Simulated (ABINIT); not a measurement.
**Run report: CoSi2, geometry relaxation (part 1 of 3)**

System: CoSi2 (3 atoms in the cell).
Method: Kohn-Sham DFT of a periodic cell, LDA, PseudoDojo NC SR LDA v0.4.1 standard, spin-polarised (ABINIT 10.8.3).

The structure derives from an entry of the Crystallography Open Database.

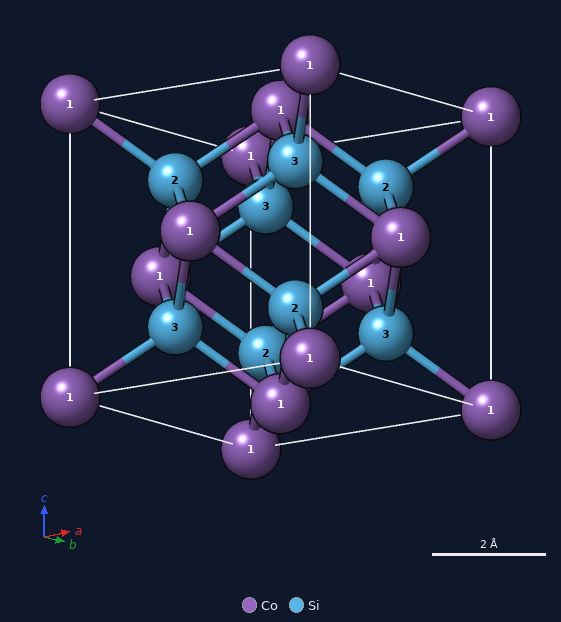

*The input geometry (ball-and-stick view of the cell 4 times as large as that of the calculation, set on its symmetry axes, seen at an oblique angle; atoms are numbered from 1 in the order of the input). An atom can appear more than once, as a periodic image.*

Near neighbours in the periodic cell (some may lie outside the picture): Co has 8 Si at 2.32 Å; Si has 4 Co at 2.32 Å.

Input
```
# Pseudopotentials
pp_dirpath "./"
pseudos "Co.upf, Si.upf"

# Structure
acell 3*1.0
rprim
     0.0000000000     5.0606865617     5.0606865617
     5.0606865617     0.0000000000     5.0606865617
     5.0606865617     5.0606865617     0.0000000000
ntypat 2
znucl 27 14
natom 3
typat 1 2 2
chkprim 0
chksymtnons 0
tolsym 1.0e-6
xred
            0.0            0.0            0.0
            3/4            3/4            3/4
            1/4            1/4            1/4

# Plane-wave basis
ecut 48.0
ecutsm 0.5

# k points
kptopt 1
ngkpt 7 7 7
nshiftk 1
shiftk 0.0 0.0 0.0

# Exchange and correlation
ixc 7

# Bands and occupations
nband 17
occopt 3
tsmear 0.00183747

# Spin
nsppol 2
spinat
     0.0000000000     0.0000000000     2.0000000000
     0.0000000000     0.0000000000     0.0000000000
     0.0000000000     0.0000000000     0.0000000000

# SCF cycle
nstep 80
tolvrs 1.0e-12

# Output
iomode 3
prteig 0
prtebands 0
prtwf 0
prtden 0

# Relaxation
ionmov 2
optcell 2
ntime 50
tolmxf 2.0e-5
dilatmx 1.08
```

Run on 4 threads of Arm Neoverse V2, 24 GiB of memory available, shared host.

Command:
```bash
mpirun --bind-to none -np 4 abinit run.abi > log 2>&1
```

What the program printed
```
.Version 10.8.3 of ABINIT
 Symmetries : space group Fm -3 m (#225); Bravais cF (face-center cubic)
================================================================================
 Values of the parameters that define the memory need of the present run
     intxc =       0    ionmov =       2      iscf =       7    lmnmax =       6
     lnmax =       6     mgfft =      50  mpssoang =       3    mqgrid =    3001
     natom =       3  nloc_mem =       1    nspden =       2   nspinor =       1
    nsppol =       2      nsym =      48    n1xccc =    2501    ntypat =       2
    occopt =       3   xclevel =       1
       mpw =        5204          nfft =      125000          nkpt =          20
================================================================================
================================================================================

--------------------------------------------------------------------------------
------------- Echo of variables that govern the present computation ------------
--------------------------------------------------------------------------------
 -outvars: echo values of preprocessed input variables --------
            acell      1.0000000000E+00  1.0000000000E+00  1.0000000000E+00 Bohr
              amu      5.89332000E+01  2.80855000E+01
          chkprim           0
      chksymtnons           0
          dilatmx      1.08000000E+00
             ecut      4.80000000E+01 Hartree
           ecutsm      5.00000000E-01 Hartree
           ionmov           2
              ixc           7
         kptrlatt        7    0    0      0    7    0      0    0    7
          kptrlen      5.00982410E+01
            natom           3
            nband          17
            ngfft          50      50      50
             nkpt          20
           nspden           2
           nsppol           2
            nstep          80
             nsym          48
            ntime          50
           ntypat           2
           occopt           3
          optcell           2
           prtden           0
        prtebands           0
           prteig           0
            prtwf           0
            rprim      0.0000000000E+00  5.0606865617E+00  5.0606865617E+00
                       5.0606865617E+00  0.0000000000E+00  5.0606865617E+00
                       5.0606865617E+00  5.0606865617E+00  0.0000000000E+00
          spgroup         225
           spinat      0.0000000000E+00  0.0000000000E+00  2.0000000000E+00
                       0.0000000000E+00  0.0000000000E+00  0.0000000000E+00
                       0.0000000000E+00  0.0000000000E+00  0.0000000000E+00
           tolmxf      2.00000000E-05
           tolsym      1.00000000E-06
           tolvrs      1.00000000E-12
           tsmear      1.83747000E-03 Hartree
            typat      1  2  2
           xangst      0.0000000000E+00  0.0000000000E+00  0.0000000000E+00
                       4.0169999972E+00  4.0169999972E+00  4.0169999972E+00
                       1.3389999991E+00  1.3389999991E+00  1.3389999991E+00
            xcart      0.0000000000E+00  0.0000000000E+00  0.0000000000E+00
                       7.5910298426E+00  7.5910298426E+00  7.5910298426E+00
                       2.5303432808E+00  2.5303432808E+00  2.5303432808E+00
             xred      0.0000000000E+00  0.0000000000E+00  0.0000000000E+00
                       7.5000000000E-01  7.5000000000E-01  7.5000000000E-01
                       2.5000000000E-01  2.5000000000E-01  2.5000000000E-01
            znucl       27.00000   14.00000

================================================================================

 chkinp: Checking input parameters for consistency.

================================================================================
== DATASET  1 ==================================================================

--- !DatasetInfo
iteration_state: {dtset: 1, }
dimensions: {natom: 3, nkpt: 20, mband: 17, nsppol: 2, nspinor: 1, nspden: 2, mpw: 5204, }
cutoff_energies: {ecut:  48.0, pawecutdg:  -1.0, }
electrons: {nelect:   2.50000000E+01, charge:   0.00000000E+00, occopt:   3.00000000E+00, tsmear:   1.83747000E-03, }
meta: {optdriver: 0, ionmov: 2, optcell: 2, iscf: 7, paral_kgb: 0, }
...

 Exchange-correlation functional for the present dataset will be:
  LDA: Perdew-Wang 92 LSD fit to Ceperley-Alder data - ixc=7
  J.P.Perdew and Y.Wang, PRB 45, 13244 (1992)

 Real(R)+Recip(G) space primitive vectors, cartesian coordinates (Bohr,Bohr^-1):
 R(1)=  0.0000000  5.0606866  5.0606866  G(1)= -0.0988008  0.0988008  0.0988008
 R(2)=  5.0606866  0.0000000  5.0606866  G(2)=  0.0988008 -0.0988008  0.0988008
 R(3)=  5.0606866  5.0606866  0.0000000  G(3)=  0.0988008  0.0988008 -0.0988008
 Unit cell volume ucvol=  2.5921392E+02 bohr^3
 Angles (23,13,12)=  6.00000000E+01  6.00000000E+01  6.00000000E+01 degrees

 getcut: wavevector=  0.0000  0.0000  0.0000  ngfft=  50  50  50
         ecut(hartree)=     55.987   => boxcut(ratio)=   2.07496

--- Pseudopotential description ------------------------------------------------
- pspini: atom type   1  psp file is ./Co.upf
  27.00000  17.00000  201201                  znucl, zion, pspdat
12 -1012 2 -1 1372                            pspcod,pspxc,lmax,lloc,mmax
     nproj     2     2     2

- pspini: atom type   2  psp file is ./Si.upf
  14.00000   4.00000  180309                  znucl, zion, pspdat
12 -1012 2 -1 1510                            pspcod,pspxc,lmax,lloc,mmax
     nproj     2     2     2

   8.06564348E+02                                ecore*ucvol(ha*bohr**3)
--------------------------------------------------------------------------------

================================================================================

=== [ionmov= 2] Broyden-Fletcher-Goldfarb-Shanno method (forces)
================================================================================

--- Iteration: ( 1/50) Internal Cycle: (1/1)
--------------------------------------------------------------------------------

---SELF-CONSISTENT-FIELD CONVERGENCE--------------------------------------------

--- !BeginCycle
iteration_state: {dtset: 1, itime: 1, icycle: 1, }
solver: {iscf: 7, nstep: 80, nline: 4, wfoptalg: 0, }
tolerances: {tolvrs: 1.00E-12, }
...

     iter   Etot(hartree)      deltaE(h)  residm     vres2   difmagsph maxmagsph
 ETOT  1  -160.75461720539    -1.608E+02 2.204E-01 8.273E+02 4.742E-01 4.742E-01
 ETOT  2  -159.29451606159     1.460E+00 9.866E-02 3.319E+04 4.141E-01 6.005E-02
 ETOT  3  -160.80754550333    -1.513E+00 8.750E-02 9.666E+03 6.317E-02 1.232E-01
 ETOT  4  -160.44856236483     3.590E-01 4.248E-03 1.576E+04 8.488E-03 1.147E-01
 ETOT  5  -160.90323737022    -4.547E-01 1.841E-02 8.566E+03 4.207E-02 7.266E-02
 ETOT  6  -161.27161482991    -3.684E-01 2.324E-03 2.421E+03 5.068E-03 6.759E-02
 ETOT  7  -161.40808564915    -1.365E-01 1.404E-03 2.807E+02 4.761E-02 1.998E-02
 ETOT  8  -161.40051940755     7.566E-03 1.093E-03 3.983E+02 5.974E-03 1.401E-02
 ETOT  9  -161.42430981241    -2.379E-02 1.080E-03 1.225E+01 4.698E-03 9.308E-03
 ETOT 10  -161.42440187556    -9.206E-05 1.074E-03 1.088E+01 1.917E-03 7.391E-03
 ETOT 11  -161.42507324274    -6.714E-04 9.872E-04 6.976E-03 6.696E-03 6.943E-04
 ETOT 12  -161.42507363331    -3.906E-07 1.012E-03 2.164E-03 9.941E-04 2.999E-04
 ETOT 13  -161.42507378911    -1.558E-07 1.358E-03 6.228E-04 2.417E-04 5.820E-05
 ETOT 14  -161.42507378633     2.785E-09 8.073E-04 5.092E-04 1.551E-04 9.687E-05
 ETOT 15  -161.42507381336    -2.703E-08 7.145E-04 1.143E-05 9.856E-05 1.684E-06
 ETOT 16  -161.42507381404    -6.800E-10 3.287E-04 2.324E-08 9.003E-07 7.835E-07
 ETOT 17  -161.42507381405    -1.239E-11 2.342E-04 5.093E-09 6.040E-07 1.795E-07
 ETOT 18  -161.42507381407    -1.631E-11 1.010E-04 2.349E-12 1.819E-07 0.000E+00
 ETOT 19  -161.42507381404     2.302E-11 6.559E-05 7.330E-13 0.000E+00 0.000E+00

 At SCF step   19       vres2   =  7.33E-13 < tolvrs=  1.00E-12 =>converged.

 Cartesian components of stress tensor (hartree/bohr^3)
  sigma(1 1)=  3.00907171E-04  sigma(3 2)=  0.00000000E+00
  sigma(2 2)=  3.00907171E-04  sigma(3 1)=  0.00000000E+00
  sigma(3 3)=  3.00907171E-04  sigma(2 1)=  0.00000000E+00

--- !ResultsGS
iteration_state: {dtset: 1, itime: 1, icycle: 1, }
comment   : Summary of ground state results
lattice_vectors:
- [  0.0000000,   5.0606866,   5.0606866, ]
- [  5.0606866,   0.0000000,   5.0606866, ]
- [  5.0606866,   5.0606866,   0.0000000, ]
lattice_lengths: [   7.15689,    7.15689,    7.15689, ]
lattice_angles: [ 60.000,  60.000,  60.000, ] # degrees, (23, 13, 12)
lattice_volume:   2.5921392E+02
convergence: {deltae:  2.302E-11, res2:  7.330E-13, residm:  6.559E-05, diffor: null, }
etotal    :  -1.61425074E+02
entropy   :   0.00000000E+00
fermie    :   3.44779569E-01
cartesian_stress_tensor: # hartree/bohr^3
- [  3.00907171E-04,   0.00000000E+00,   0.00000000E+00, ]
- [  0.00000000E+00,   3.00907171E-04,   0.00000000E+00, ]
- [  0.00000000E+00,   0.00000000E+00,   3.00907171E-04, ]
pressure_GPa:  -8.8530E+00
xred      :
- [  0.0000E+00,   0.0000E+00,   0.0000E+00, Co]
- [  7.5000E-01,   7.5000E-01,   7.5000E-01, Si]
- [  2.5000E-01,   2.5000E-01,   2.5000E-01, Si]
cartesian_forces: # hartree/bohr
- [ -0.00000000E+00,  -0.00000000E+00,  -0.00000000E+00, ]
- [ -0.00000000E+00,  -0.00000000E+00,  -0.00000000E+00, ]
- [ -0.00000000E+00,  -0.00000000E+00,  -0.00000000E+00, ]
force_length_stats: {min:   0.00000000E+00, max:   0.00000000E+00, mean:   0.00000000E+00, }
...

 Integrated electronic and magnetization densities in atomic spheres:
 ------------------------------------------------------------------------------------------------------------
 Radius=ratsph(iatom), smearing ratsm=  0.0000. Diff(up-dn)=approximate z local magnetic moment.
    Atom    Radius    up_density   dn_density  Total(up+dn)  Diff(up-dn)
    1 Co   2.00000     7.777375     7.777375     15.554751    -0.000000
    2 Si   2.00000     0.888702     0.888702      1.777404     0.000000
    3 Si   2.00000     0.888702     0.888702      1.777404     0.000000
 ------------------------------------------------------------------------------------------------------------
  Sum:                 9.554779     9.554779     19.109559    -0.000000
 Total magnetization (from the atomic spheres):               -0.000000
 Total magnetization (exact up - dn):                          0.000000

---OUTPUT-----------------------------------------------------------------------

 Cartesian coordinates (xcart) [bohr]
  0.00000000000000E+00  0.00000000000000E+00  0.00000000000000E+00
  7.59102984255000E+00  7.59102984255000E+00  7.59102984255000E+00
  2.53034328085000E+00  2.53034328085000E+00  2.53034328085000E+00
 Reduced coordinates (xred)
  0.00000000000000E+00  0.00000000000000E+00  0.00000000000000E+00
  7.50000000000000E-01  7.50000000000000E-01  7.50000000000000E-01
  2.50000000000000E-01  2.50000000000000E-01  2.50000000000000E-01
 Cartesian forces (fcart) [Ha/bohr]; max,rms= 0.00000E+00 0.00000E+00 (free atoms)
 -0.00000000000000E+00 -0.00000000000000E+00 -0.00000000000000E+00
 -0.00000000000000E+00 -0.00000000000000E+00 -0.00000000000000E+00
 -0.00000000000000E+00 -0.00000000000000E+00 -0.00000000000000E+00
 Gradient of E wrt nuclear positions in reduced coordinates (gred)
  0.00000000000000E+00  0.00000000000000E+00  0.00000000000000E+00
  0.00000000000000E+00  0.00000000000000E+00  0.00000000000000E+00
  0.00000000000000E+00  0.00000000000000E+00  0.00000000000000E+00
 Scale of Primitive Cell (acell) [bohr]
  1.00000000000000E+00  1.00000000000000E+00  1.00000000000000E+00
 Real space primitive translations (rprimd) [bohr]
  0.00000000000000E+00  5.06068656170000E+00  5.06068656170000E+00
  5.06068656170000E+00  0.00000000000000E+00  5.06068656170000E+00
  5.06068656170000E+00  5.06068656170000E+00  0.00000000000000E+00
 Unitary Cell Volume (ucvol) [Bohr^3]=  2.59213917018201E+02
 Angles (23,13,12)= [degrees]
  6.00000000000000E+01  6.00000000000000E+01  6.00000000000000E+01
 Lengths [Bohr]
  7.15689157047541E+00  7.15689157047541E+00  7.15689157047541E+00
 Stress tensor in cartesian coordinates (strten) [Ha/bohr^3]
  3.00907170648096E-04  0.00000000000000E+00  0.00000000000000E+00
  0.00000000000000E+00  3.00907170648096E-04  0.00000000000000E+00
  0.00000000000000E+00  0.00000000000000E+00  3.00907170648094E-04
 Total energy (etotal) [Ha]= -1.61425073814044E+02

--- Iteration: ( 2/50) Internal Cycle: (1/1)
--------------------------------------------------------------------------------

---SELF-CONSISTENT-FIELD CONVERGENCE--------------------------------------------

--- !BeginCycle
iteration_state: {dtset: 1, itime: 2, icycle: 1, }
solver: {iscf: 7, nstep: 80, nline: 4, wfoptalg: 0, }
tolerances: {tolvrs: 1.00E-12, }
...
```
